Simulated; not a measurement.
**Re: 7 runs along one coordinate**

System: Re (P6₃/mmc, 2 atoms in the cell).
Method: Kohn-Sham DFT of a periodic cell, PBE, built-in PAW, no spin polarisation.

The 7 runs differ only in the geometry, by a strain of the cell at fixed fractional positions. Against run 4, the strain is εxy = η. The structure derives from an entry of the Crystallography Open Database.

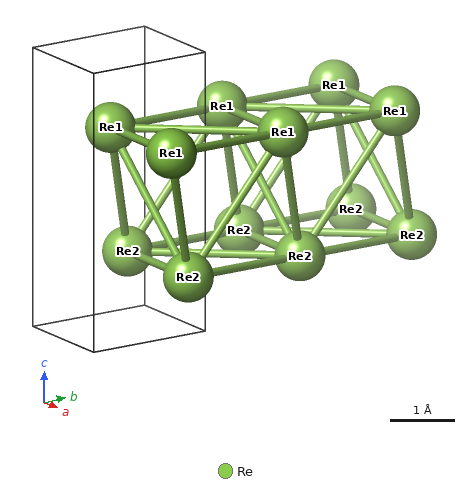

Figure 1. The structure of run 4 (ball-and-stick view of the cell of the calculation, repeated 2 × 3 × 1, seen slightly off an axis; atoms are numbered from 1 in the order of the input). An atom can appear more than once, as a periodic image.

## Input of run 4
```yaml
crystal:
  lattice:
    - [2.7608, 0.0, 0.0]
    - [-1.3804, 2.3909229348, 0.0]
    - [0.0, 0.0, 4.4582]
  atoms:
    - { symbol: Re, position: [0.6666666667, 0.3333333333, 0.75] }
    - { symbol: Re, position: [0.3333333333, 0.6666666667, 0.25] }
hamiltonian:
  xc: pbe
  pseudopotentials: { kind: paw }
kpoints:
  mp_grid: { grid: [9, 9, 5] }
scf:
  occupations: { method: fermi_dirac, width: 0.05 }
output:
  forces: true
  stress: true
  eigenvalues: true
```

Command:
```bash
dft run input.yaml --threads 2 --pin off --max-ram 5632MiB --backend cpu --events-out ev --progress --plain --runs-dir out
```

Run 5 differs from it as follows:
```diff
-    - [2.7608, 0.0, 0.0]
-    - [-1.3804, 2.3909229348, 0.0]
+    - [2.7608, 0.013804, 0.0]
+    - [-1.3684453853, 2.3840209348, 0.0]
```

## Results, with one run withheld

| run | strain parameter η (%) | free energy per atom, from the lowest run given (meV) | pressure (GPa) |
| --- | --- | --- | --- |
| 1 | −2.0000 | 13.68 | 6.70 |
| 2 | −1.0000 | 3.41 | 6.27 |
| 3 | −0.5000 | 0.84 | 6.15 |
| 4 | 0.0000 | 0.00 | 6.11 |
| 5 | 0.5000 | ? | ? |
| 6 | 1.0000 | 3.41 | 6.27 |
| 7 | 2.0000 | 13.68 | 6.70 |

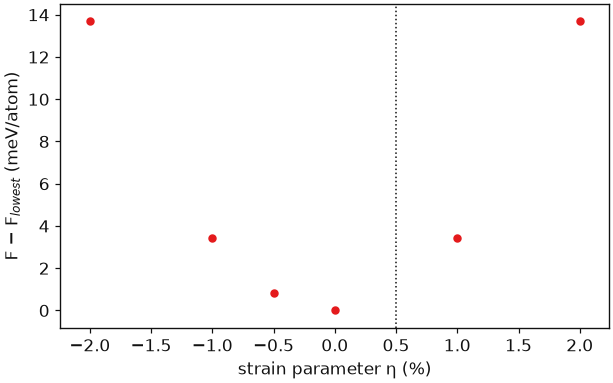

Figure 2. Free energy per atom of the runs given; the dotted line marks run 5.

Fit the runs given and predict run 5.

A cubic polynomial in the coordinate, fitted to the 6 runs given, misses them by at most 0.01 meV per atom. With x = η + 0.0833, it reads F = 0.014337 − 0.56791 x + 3.4222 x² − 0.0005753 x³ (meV per atom). At run 5 it gives 0.85 meV per atom, and the run itself gives 0.84. The fit has its minimum at η = −0.0003 %.

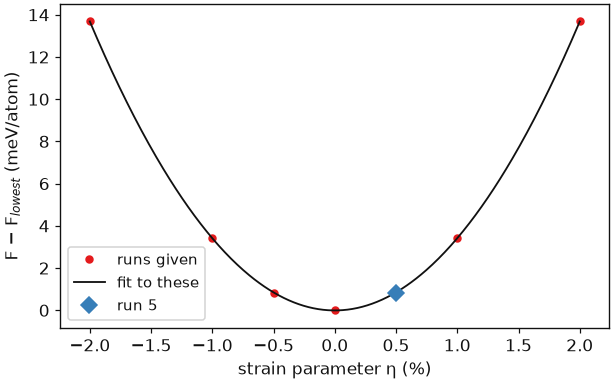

Figure 3. The fit and the withheld run.

## Output, shortened to warnings, some set-up lines, iterations and results (run 5)
```
Basis set: ecut = 420 eV, 575 PW (Γ), exchange–correlation on 40×40×60 points (8 copies of the dense FFT grid, shifted against one another)
Symmetry: 4 space group operations
k-points: 123 of 405
Initial density: superposition of atomic densities (neutral atoms: chi_scale 0, normalization atom), corrected by the library's trained network
[...]
SCF iter   1: F=—  HF=-21736.142194 eV  |F-HF|=—  |Δ(HF+E_count)|=         —  Δρ=7.91e-3  dr2=6.47e-3  ethr=1.77e-3  ⟨swp⟩=5.9  Hψ=10653  notcnv=0
SCF iter   2: F=—  HF=-21736.144524 eV  |F-HF|=—  |Δ(HF+E_count)|=   2.33e-3  Δρ=4.71e-3  dr2=2.39e-3  ethr=2.16e-5  ⟨swp⟩=1.4  Hψ=3512  notcnv=0
SCF iter   3: F=—  HF=-21736.145606 eV  |F-HF|=—  |Δ(HF+E_count)|=   1.08e-3  Δρ=2.47e-4  dr2=8.16e-6  ethr=7.96e-6  ⟨swp⟩=2.7  Hψ=3243  notcnv=0
SCF iter   4: F=—  HF=-21736.145563 eV  |F-HF|=—  |Δ(HF+E_count)|=   4.26e-5  Δρ=6.54e-5  dr2=5.10e-7  ethr=2.72e-8  ⟨swp⟩=2.1  Hψ=3833  notcnv=0
SCF iter   5: F=-21736.145564 eV  HF=-21736.145564 eV  |F-HF|=8.77e-9  |Δ(HF+E_count)|=   1.14e-7  Δρ=1.13e-5  dr2=2.39e-8  ethr=1.70e-9  ⟨swp⟩=2.8  Hψ=4228  notcnv=0
SCF iter   6: F=-21736.145564 eV  HF=-21736.145564 eV  |F-HF|=1.82e-11  |Δ(HF+E_count)|=   1.97e-9  Δρ=2.52e-6  dr2=5.38e-10  ethr=7.98e-11  ⟨swp⟩=2.0  Hψ=7856  notcnv=0
SCF 1 converged in 6 iterations: F = -21736.145564 eV  dr2 = 5.38e-10
SCF converged after 6 iterations
Free energy (F): -21736.145564 eV
Harris-Foulkes:  -21736.145564 eV  (|F-HF|=1.82e-11)
Internal energy: -21736.126411 eV  (E = F + TS)
E sigma→0 (E₀):  -21736.135987 eV
Entropy (-TS):   -0.019152 eV (-9.576 meV/atom)
Fermi energy:    23.943970 eV
--- Per-component energies (eV) ---
  E_band       = -142.919362
  E_kinetic    = 1083.218705
  E_local      = -1515.043437  (includes V_loc(G=0)·N_el)
  E_nonlocal   = 96.774211
  E_hartree    = 543.920140
  E_xc         = -808.432150
  E_vxc        = -608.779640  (∫ρ·V_xc dr)
  E_paw        = -17317.964241  (= ΣΔE_a)
  E_vpaw       = -286.929330  (= ΣTr[D̂ρ^β])
  E_aug_tail   = -0.000150  (compensation charges beyond the density's cutoff)
  E_ewald      = -3818.599490
  E_smearing   = -0.019152  (= −TS)
  E_closure    = 0.000000  (closes the sum)
  Σ components = -21736.145564   (vs F -21736.145564, Δ=0.00e0)
--- Forces (eV/Å), atoms counted from 1 ---
  atom   1  Re     0.01263831    -0.00101355     0.00000000
  atom   2  Re    -0.01263831     0.00101355     0.00000000
  max |Σ_I F_I| component: 2.17e-19 eV/Å
--- Stress (GPa, compression-positive) ---
        6.735997      -1.825367      -0.000000
       -1.825367       6.738051      -0.000000
       -0.000000      -0.000000       4.983783
  P = ⅓ Tr σ = 6.1526 GPa (61.526 kbar)
```

Notes: Spin–orbit coupling is left out, which matters for Re.

Time and hardware: 7 timed runs behind this (PBE single point; inputs of 2 atoms) took 0.56 to 1.6 s of wall time each (median 1.5 s), on 2 threads of Arm Neoverse V2. The hosts were shared with other jobs. The program was a development build.
